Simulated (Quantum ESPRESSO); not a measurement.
# Infrared spectrum of CdSe from first principles

CdSe in the cubic space group F4̄3m, with a = 5.997 Å. The modes were computed with LDA in Quantum ESPRESSO, at the computed lattice constants. Each line is drawn with a width of 8 cm⁻¹, chosen for the plot; the lines are those of transverse modes, and the longitudinal ones of polar modes lie higher.

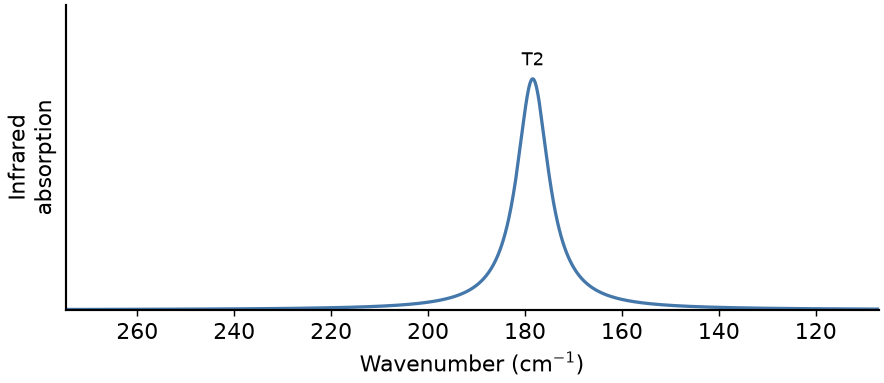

With two atoms in the primitive cell there are 3 optical modes. The two transverse ones lie at 178.4 cm⁻¹; the longitudinal one is lifted by its electric field.

Wall times in the study that this comes from, which may hold more runs than are used here (LDA, CdSe, 2 atoms, k-mesh 10×10×10, cutoff 50 Ry), on shared hosts:

| program | run | hardware | wall time |
| --- | --- | --- | --- |
| Quantum ESPRESSO's pw.x | SCF | 4 MPI ranks of Arm Neoverse V2 | 11 s |
| Quantum ESPRESSO's ph.x | phonons by linear response | 4 MPI ranks of Arm Neoverse V2 | 3 min |
| Quantum ESPRESSO's dynmat.x | zone-centre modes, IR and Raman | 1 thread of Arm Neoverse V2 | 0.45 s |

Each time is that of one step. Some steps read the files of earlier runs, which need not all be listed here.

[This study's Quantum ESPRESSO runs used version 7.5.]
